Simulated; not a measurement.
## Run report: AlCl₆ (charge −3), single-point calculation

The run: single-point calculation of AlCl₆, charge −3. Method and program: RKS B2PLYP/ANO-RCC-VTZP.

The geometry comes from this level: PBE-D4/def2-SVPD.

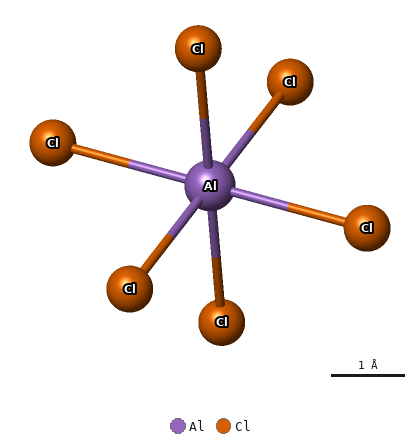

**Figure 1.** The input geometry (ball-and-stick view, seen at a tilt). Sticks mark near contacts. Bond lengths as drawn: Al–Cl 2.44 Å.

## Input file
```yaml
crystal:
  periodic: [false, false, false]
  atoms:
    - {symbol: Al, position_ang: [-0.000021, -0.000033, 0.000066]}
    - {symbol: Cl, position_ang: [-0.020064, -0.010887, 2.437295]}
    - {symbol: Cl, position_ang: [0.020064, 0.010939, -2.437104]}
    - {symbol: Cl, position_ang: [2.437156, 0.005304, 0.019999]}
    - {symbol: Cl, position_ang: [-2.437151, -0.005273, -0.020127]}
    - {symbol: Cl, position_ang: [-0.005373, 2.437280, 0.010803]}
    - {symbol: Cl, position_ang: [0.005390, -2.437331, -0.010942]}
basis:
  gaussian: {orbitals: ANO-RCC-VTZP, nuclear_model: gaussian}
total_charge: -3
hamiltonian: {xc: {name: B2PLYP}}
scf: {omitted_lower_state_checks: [starts]}
```

Hardware: 4 threads of Intel Xeon @ 2.50GHz, 180 GiB of memory available, shared host.

Command:
```bash
dft run in.yaml --threads 4 --pin off --events-out ev --progress --plain --max-ram 4787MiB
```

## The program's output
```
Functional definition: B2PLYP
  name "B2PLYP"
  cite "Grimme, J. Chem. Phys. 124, 034108 (2006) doi:10.1063/1.2148954"
  cite "Becke, Phys. Rev. A 38, 3098 (1988) doi:10.1103/PhysRevA.38.3098"
  cite "Lee, Yang & Parr, Phys. Rev. B 37, 785 (1988) doi:10.1103/PhysRevB.37.785"
  parameter a = 0.53
  parameter c = 0.27
  exchange = (1 - a)*b88_x + a*exact_x
  correlation = (1 - c)*lyp_c + c*(mp2_os + mp2_ss)
these checks for a lower state are left out or cut short: starts
1546 factors; integrals over basis functions are off by at most 1.1e-3 eV
mean field evaluation 1: about -81945.5415 eV, gradient 4.0e1 eV
mean field evaluation 2: about -81945.8087 eV, gradient 3.9e1 eV
mean field evaluation 4: about -81950.4012 eV, gradient 2.9e0 eV
mean field evaluation 8: about -81950.4716 eV, gradient 1.8e-1 eV
mean field evaluation 16: about -81950.4717 eV, gradient 9.0e-6 eV
mean field -81950.47169082 eV, -3011.6242866128 hartree, gradient 8.8e-6 eV, S^2 0.000000; 0 other end points of the search recorded, 0 dependent functions left out
35 core orbitals not correlated: weight in the atoms' cores, before any rotation towards them, 1.000 or more for the frozen orbitals, at most 0.000 for the correlated occupied ones
reference -81950.47186758 eV, -3011.6242931085 hartree; 24, 24 occupied and 179, 179 virtual orbitals, 1546 factors
second order -42.31218088 eV of doubles, -0.00000000 eV of singles
Total energy: -81961.89615641 eV, -3012.0441279797 hartree
Relativity: scalar
Checks for a lower state left out: starts
```

## Key numbers

| quantity | value |
| --- | --- |
| outcome | converged |
| total energy | −81961.8962 eV |
| mean-field energy | −81950.4719 eV |
| SCF solution under orbital rotations | stable |
| wall time | 36 s (CPU time 2.2 min) |
| peak memory | 0.98 GiB |

## Remarks

A multiply charged ion in the gas phase: its levels are not those in solution or in a crystal.
